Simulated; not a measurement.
# CH₃ClF₂Si: single points with varied inputs

How do the results and run time of CH₃ClF₂Si respond when the settings are drawn wide?

Program: an electronic-structure code, Gaussian basis. Level of theory: the settings change from run to run. These are calculated values, not measurements.

## Step 1: The molecule

The geometry comes from an earlier relaxation with PBE0-D4 in a triple-zeta def2 set; it is a stationary point, not always the lowest conformer.

SMILES `F[SiH2]C(F)Cl`, 8 atoms, charge 0, spin multiplicity 1.

Atoms are counted from 1 here; the program's logs count them from 0.

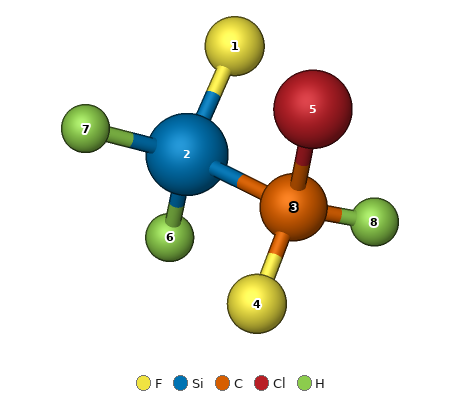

The structure; fluorine yellow, silicon blue, carbon orange, chlorine red, hydrogen green; atoms are numbered from 1 in the order of the file.

Geometry (Å):

```xyz
8
charge 0, multiplicity 1
F    -1.41301    1.49822   -0.13368
Si   -0.07748    0.83852    0.43492
C     0.06702   -0.90533   -0.30675
F     1.17185   -1.52058    0.22592
Cl    0.24429   -0.78382   -2.06911
H    -0.19803    0.73128    1.90708
H     1.09455    1.63429    0.01668
H    -0.79698   -1.54967   -0.13076
```

## Step 2: r2SCAN/STO-3G

Set apart from the defaults: a grid of angular degree 47.

Input file in.yaml:

```yaml
crystal:
  periodic: [false, false, false]
  atoms:
    - {symbol: F, position_ang: [-1.413013, 1.498220, -0.133683]}
    - {symbol: Si, position_ang: [-0.077483, 0.838519, 0.434921]}
    - {symbol: C, position_ang: [0.067019, -0.905334, -0.306749]}
    - {symbol: F, position_ang: [1.171850, -1.520584, 0.225915]}
    - {symbol: Cl, position_ang: [0.244288, -0.783820, -2.069109]}
    - {symbol: H, position_ang: [-0.198028, 0.731280, 1.907079]}
    - {symbol: H, position_ang: [1.094545, 1.634286, 0.016685]}
    - {symbol: H, position_ang: [-0.796979, -1.549666, -0.130758]}
basis:
  gaussian: {orbitals: STO-3G, final_grid: {core_spheres: 20, valence_spheres: 16, degree: 47}}
hamiltonian: {xc: {name: r2SCAN}}
```

On the command line:

```console
> dft run in.yaml --threads 4 --pin off --events-out ev --progress --plain --max-ram 10444MiB
```

The program printed:

```text
Functional definition: r2SCAN
  name "r2SCAN"
  cite "Furness, Kaplan, Ning, Perdew & Sun, J. Phys. Chem. Lett. 11, 8208 (2020) doi:10.1021/acs.jpclett.0c02405"
  cite "Furness, Kaplan, Ning, Perdew & Sun, J. Phys. Chem. Lett. 11, 9248 (2020) doi:10.1021/acs.jpclett.0c03077"
  parent r2scan
  parameter k0 = 0.174
  parameter k1 = 0.065
  parameter a1 = 4.9479
  exchange = r2scan_x(k0 = k0, k1 = k1, a1 = a1)
  correlation = r2scan_c
452 factors; integrals over basis functions are off by at most 3.9e-5 eV
mean field evaluation 1: about -26595.7558 eV, gradient 2.5e1 eV
mean field evaluation 2: about -26593.4602 eV, gradient 4.0e1 eV
mean field evaluation 4: about -26597.9967 eV, gradient 7.6e-1 eV
mean field evaluation 8: about -26597.9297 eV, gradient 1.7e-2 eV
mean field -26597.92974492 eV, -977.4558894015 hartree, gradient 2.7e-5 eV, S^2 0.000000; 0 other end points of the search recorded, 0 dependent functions left out
reference -26597.92974980 eV, -977.4558895809 hartree; 29, 29 occupied and 7, 7 virtual orbitals, 452 factors
Total energy: -26597.92974980 eV, -977.4558895809 hartree
```

It took 0.95 s on 4 threads, shared host.

## Step 3: r2SCAN0/6-31G

Options: density fitting with cc-pVTZ-jkfit, D4 dispersion.

Changes to in.yaml since step 2:

```diff
@@ -12,3 +12,4 @@
 basis:
-  gaussian: {orbitals: STO-3G, final_grid: {core_spheres: 20, valence_spheres: 16, degree: 47}}
-hamiltonian: {xc: {name: r2SCAN}}
+  gaussian: {orbitals: 6-31G, fitting: {mean_field: cc-pVTZ-jkfit}}
+hamiltonian: {xc: {name: r2SCAN0}, dispersion: d4}
+output: {forces: true}
```

Launched as before.

The program printed:

```text
Functional definition: r2SCAN0
  name "r2SCAN0"
  cite "Bursch, Neugebauer, Ehlert & Grimme, J. Chem. Phys. 156, 134105 (2022) doi:10.1063/5.0086040"
  cite "Furness, Kaplan, Ning, Perdew & Sun, J. Phys. Chem. Lett. 11, 8208 (2020) doi:10.1021/acs.jpclett.0c02405"
  cite "Furness, Kaplan, Ning, Perdew & Sun, J. Phys. Chem. Lett. 11, 9248 (2020) doi:10.1021/acs.jpclett.0c03077"
  parent r2scan
  parameter a = 0.25
  parameter k0 = 0.174
  parameter k1 = 0.065
  parameter a1 = 4.9479
  exchange = (1 - a)*r2scan_x(k0 = k0, k1 = k1, a1 = a1) + a*exact_x
  correlation = r2scan_c
569 factors; integrals over basis functions are off by at most 5.1e-3 eV
mean field evaluation 1: about -26909.3261 eV, gradient 3.2e1 eV
mean field evaluation 2: about -26908.1878 eV, gradient 4.3e1 eV
mean field evaluation 4: about -26910.9113 eV, gradient 1.0e0 eV
mean field evaluation 8: about -26910.9167 eV, gradient 6.7e-3 eV
mean field -26910.91667305 eV, -988.9579468601 hartree, gradient 5.4e-5 eV, S^2 0.000000; 0 other end points of the search recorded, 0 dependent functions left out
the calculation of the forces begins
reference -26910.91668030 eV, -988.9579471267 hartree; 29, 29 occupied and 30, 30 virtual orbitals, 569 factors
Total energy: -26910.96534184 eV, -988.9597354053 hartree
Atom 0 at    -1.413013     1.498220    -0.133683 Å, force    -2.896683     1.363097    -1.271637 eV/Å
Atom 1 at    -0.077483     0.838519     0.434921 Å, force     2.695087    -0.957178     1.507778 eV/Å
Atom 2 at     0.067019    -0.905334    -0.306749 Å, force    -1.654296     0.137679     0.720396 eV/Å
Atom 3 at     1.171850    -1.520584     0.225915 Å, force     1.352799    -0.650278     0.692929 eV/Å
Atom 4 at     0.244288    -0.783820    -2.069109 Å, force     0.208888     0.032518    -1.761593 eV/Å
Atom 5 at    -0.198028     0.731280     1.907079 Å, force     0.012668    -0.079426     0.179724 eV/Å
Atom 6 at     1.094545     1.634286     0.016685 Å, force     0.175824     0.017534    -0.092375 eV/Å
Atom 7 at    -0.796979    -1.549666    -0.130758 Å, force     0.105712     0.136055     0.024779 eV/Å
Dipole moment:    -0.019344    -0.004082     0.373463 e Å
```

Wall time 1.3 s (4 threads, shared host).

Largest force 3.445 eV/Å, dipole 1.80 D.

## Step 4: wB97X-V/6-31G*

Options: atoms shaken by 0.15 Å, high accuracy.

Input file in.yaml:

```yaml
crystal:
  periodic: [false, false, false]
  atoms:
    - {symbol: F, position_ang: [-1.646143, 1.567765, -0.178499]}
    - {symbol: Si, position_ang: [-0.028802, 0.993808, 0.365865]}
    - {symbol: C, position_ang: [-0.279856, -0.985950, -0.453967]}
    - {symbol: F, position_ang: [1.294445, -1.381928, 0.118048]}
    - {symbol: Cl, position_ang: [0.110553, -0.580362, -2.159984]}
    - {symbol: H, position_ang: [-0.171915, 0.799084, 2.016994]}
    - {symbol: H, position_ang: [1.191548, 1.432371, -0.036248]}
    - {symbol: H, position_ang: [-0.582995, -1.868299, -0.015790]}
basis:
  gaussian: {orbitals: "6-31G*"}
hamiltonian: {xc: {name: wB97X-V}}
accuracy: high
output: {forces: true}
```

Same command.

The program printed:

```text
Functional definition: wB97X-V
  name "wB97X-V"
  cite "Mardirossian & Head-Gordon, Phys. Chem. Chem. Phys. 16, 9904 (2014) doi:10.1039/C3CP54374A"
  cite "Becke, J. Chem. Phys. 107, 8554 (1997) doi:10.1063/1.475007"
  cite "Vydrov & Van Voorhis, J. Chem. Phys. 133, 244103 (2010) doi:10.1063/1.3521275"
  parameter omega = 0.3/bohr
  parameter cx = 0.167
  parameter cx1 = 0.603
  parameter cx2 = 1.194
  parameter css0 = 0.556
  parameter css1 = -0.257
  parameter cos0 = 1.219
  parameter cos1 = -1.850
  parameter b = 6.0
  parameter c = 0.01
  exchange = spin_sum(e_x_unif_sr(omega)*poly(b97_u_x, 1 - cx, cx1, cx2)) + cx*exact_x_sr(omega) + exact_x_lr(omega)
  correlation = spin_sum(e_c_pw_same_spin*poly(b97_u_same, css0, css1))
      + integral(e_c_pw_opposite_spin*poly(b97_u_opposite, cos0, cos1)) + vv10(b, c)
1949 factors; integrals over basis functions are off by at most 4.2e-9 eV
375 factors; integrals over basis functions are off by at most 2.3e-9 eV
mean field evaluation 1: about -26907.2800 eV, gradient 4.5e1 eV
mean field evaluation 2: about -26904.8958 eV, gradient 6.4e1 eV
mean field evaluation 4: about -26911.0868 eV, gradient 3.0e0 eV
mean field evaluation 8: about -26911.1959 eV, gradient 1.4e-1 eV
mean field evaluation 16: about -26911.1960 eV, gradient 1.4e-4 eV
mean field -26911.19600728 eV, -988.9682122036 hartree, gradient 5.7e-8 eV, S^2 0.000000; 0 other end points of the search recorded, 0 dependent functions left out
the calculation of the forces begins
reference -26911.19600711 eV, -988.9682121975 hartree; 29, 29 occupied and 60, 60 virtual orbitals, 1949 factors
Total energy: -26911.19600711 eV, -988.9682121975 hartree
Atom 0 at    -1.646143     1.567765    -0.178499 Å, force     4.122195    -0.435279     1.060012 eV/Å
Atom 1 at    -0.028802     0.993808     0.365865 Å, force    -7.893692    -4.586912     2.202133 eV/Å
Atom 2 at    -0.279856    -0.985950    -0.453967 Å, force     6.882582     5.382500     1.018084 eV/Å
Atom 3 at     1.294445    -1.381928     0.118048 Å, force    -2.780760     1.115823    -0.956076 eV/Å
Atom 4 at     0.110553    -0.580362    -2.159984 Å, force    -0.975810    -1.336484     0.706965 eV/Å
Atom 5 at    -0.171915     0.799084     2.016994 Å, force     0.347304     0.607913    -2.496115 eV/Å
Atom 6 at     1.191548     1.432371    -0.036248 Å, force     2.290471     1.437745    -1.347502 eV/Å
Atom 7 at    -0.582995    -1.868299    -0.015790 Å, force    -1.992291    -2.185307    -0.187501 eV/Å
Dipole moment:    -0.005942     0.233922     0.161298 e Å
```

Run time: 20 s. Hardware: 4 threads, shared host; peak memory 0.51 GiB.

Largest force 9.391 eV/Å, dipole 1.37 D.

## Step 5: wB97M-V/def2-TZVPP

Options: a grid of angular degree 11.

Input file in.yaml:

```yaml
crystal:
  periodic: [false, false, false]
  atoms:
    - {symbol: F, position_ang: [-1.413013, 1.498220, -0.133683]}
    - {symbol: Si, position_ang: [-0.077483, 0.838519, 0.434921]}
    - {symbol: C, position_ang: [0.067019, -0.905334, -0.306749]}
    - {symbol: F, position_ang: [1.171850, -1.520584, 0.225915]}
    - {symbol: Cl, position_ang: [0.244288, -0.783820, -2.069109]}
    - {symbol: H, position_ang: [-0.198028, 0.731280, 1.907079]}
    - {symbol: H, position_ang: [1.094545, 1.634286, 0.016685]}
    - {symbol: H, position_ang: [-0.796979, -1.549666, -0.130758]}
basis:
  gaussian: {orbitals: def2-TZVPP, final_grid: {core_spheres: 5, valence_spheres: 4, degree: 11}}
hamiltonian: {xc: {name: wB97M-V}}
output: {forces: true}
```

The command is unchanged.

The program printed:

```text
Functional definition: wB97M-V
  name "wB97M-V"
  cite "Mardirossian & Head-Gordon, J. Chem. Phys. 144, 214110 (2016) doi:10.1063/1.4952647"
  cite "Becke, J. Chem. Phys. 107, 8554 (1997) doi:10.1063/1.475007"
  cite "Vydrov & Van Voorhis, J. Chem. Phys. 133, 244103 (2010) doi:10.1063/1.3521275"
  # Of w^i u^j: cxij and so on, Table III.
  parameter omega = 0.3/bohr
  parameter cx = 0.15
  parameter cx01 = 1.007
  parameter cx10 = 0.259
  parameter css00 = 0.443
  parameter css04 = -1.437
  parameter css10 = -4.535
  parameter css20 = -3.390
  parameter css43 = 4.278
  parameter cos00 = 1.000
  parameter cos10 = 1.358
  parameter cos20 = 2.924
  parameter cos21 = -8.812
  parameter cos60 = -1.390
  parameter cos61 = 9.142
  parameter b = 6.0
  parameter c = 0.01
  gx(w, u) = 1 - cx + cx01*u + cx10*w
  gss(w, u) = css00 + css04*u^4 + css10*w + css20*w^2 + css43*w^4*u^3
  gos(w, u) = cos00 + cos10*w + (cos20 + cos21*u)*w^2 + (cos60 + cos61*u)*w^6
  exchange = spin_sum(e_x_unif_sr(omega)*gx(b97_w, b97_u_x)) + cx*exact_x_sr(omega) + exact_x_lr(omega)
  correlation = spin_sum(e_c_pw_mod_same_spin*gss(b97_w, b97_u_same))
      + integral(e_c_pw_mod_opposite_spin*gos(b97_w_opposite, b97_u_opposite)) + vv10(b, c)
1270 factors; their error is unknown
247 factors; integrals over basis functions are off by at most 2.3e-5 eV
mean field evaluation 1: about -26919.8037 eV, gradient 3.6e1 eV
mean field evaluation 2: about -26919.7853 eV, gradient 4.1e1 eV
mean field evaluation 4: about -26921.8109 eV, gradient 9.2e-1 eV
mean field evaluation 8: about -26921.8298 eV, gradient 8.8e-2 eV
mean field evaluation 16: about -26921.8298 eV, gradient 5.3e-5 eV
mean field -26921.82980700 eV, -989.3589971358 hartree, gradient 7.0e-5 eV, S^2 0.000000; 0 other end points of the search recorded, 0 dependent functions left out
the calculation of the forces begins
reference -26921.82985156 eV, -989.3589987731 hartree; 29, 29 occupied and 190, 190 virtual orbitals, 1270 factors
Total energy: -26921.82985156 eV, -989.3589987731 hartree
Atom 0 at    -1.413013     1.498220    -0.133683 Å, force    -0.103194     0.026779    -0.096805 eV/Å
Atom 1 at    -0.077483     0.838519     0.434921 Å, force     0.271480    -0.011039     0.186422 eV/Å
Atom 2 at     0.067019    -0.905334    -0.306749 Å, force    -0.355915     0.159845     0.066489 eV/Å
Atom 3 at     1.171850    -1.520584     0.225915 Å, force     0.242482    -0.137172     0.077933 eV/Å
Atom 4 at     0.244288    -0.783820    -2.069109 Å, force     0.013478     0.033190    -0.079402 eV/Å
Atom 5 at    -0.198028     0.731280     1.907079 Å, force     0.015229     0.005985    -0.176676 eV/Å
Atom 6 at     1.094545     1.634286     0.016685 Å, force    -0.153889    -0.113726     0.036512 eV/Å
Atom 7 at    -0.796979    -1.549666    -0.130758 Å, force     0.070328     0.036139    -0.014474 eV/Å
Dipole moment:    -0.071619     0.016922     0.249337 e Å
```

It took 4.8 s on 4 threads, shared host; peak memory 0.66 GiB.

Largest force 0.396 eV/Å, dipole 1.25 D.

(Continued in part 2 of 2.)
